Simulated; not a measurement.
# How λ of MoSi₂ changes with the meshes

MoSi₂ in the tetragonal space group I4/mmm, with a = 3.217 Å and c = 7.873 Å. Computed with PBE. λ is the coupling constant of electrons and phonons, and the mesh of the coupling is the one on which the scattering of electrons was summed.

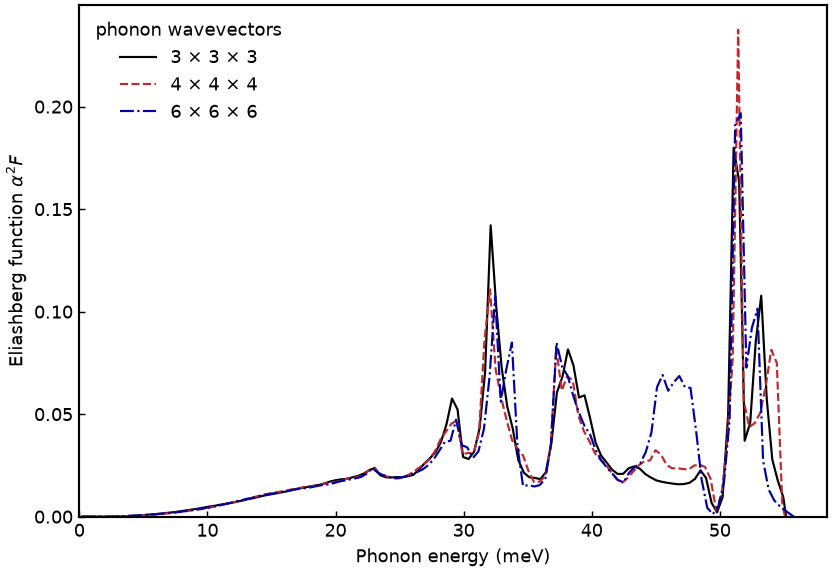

```
phonon wavevectors      k-points  mesh of the coupling      λ  mean resistivity at 300 K (μΩ cm)
         3 × 3 × 3     9 × 9 × 9          16 × 16 × 16  0.090                               16.5
         4 × 4 × 4  12 × 12 × 12          20 × 20 × 20  0.088                               16.4
         6 × 6 × 6  18 × 18 × 18          24 × 24 × 24  0.093                               17.2
```

From the coarsest to the finest set of meshes λ goes from 0.090 to 0.093; the last step changes it by 5.3 %. The meshes of electrons and phonons grow together, so the change belongs to both. How far the last value still is from that of endlessly fine meshes can't be read off these runs.

Run times and hardware (DFPT phonons and electron-phonon coupling, PBE, Si2Mo, 3 atoms, cutoff 420 eV), all on 1 × NVIDIA GB200 (shared by up to 2 runs) with 16 threads of Arm Neoverse V2, shared host:

| k-mesh | q-mesh | dense mesh | wall time |
| --- | --- | --- | --- |
| 9×9×9 | 3×3×3 | 16×16×16 | 25 s |
| 12×12×12 | 4×4×4 | 20×20×20 | 61 s |
| 18×18×18 | 6×6×6 | 24×24×24 | 8.1 min |
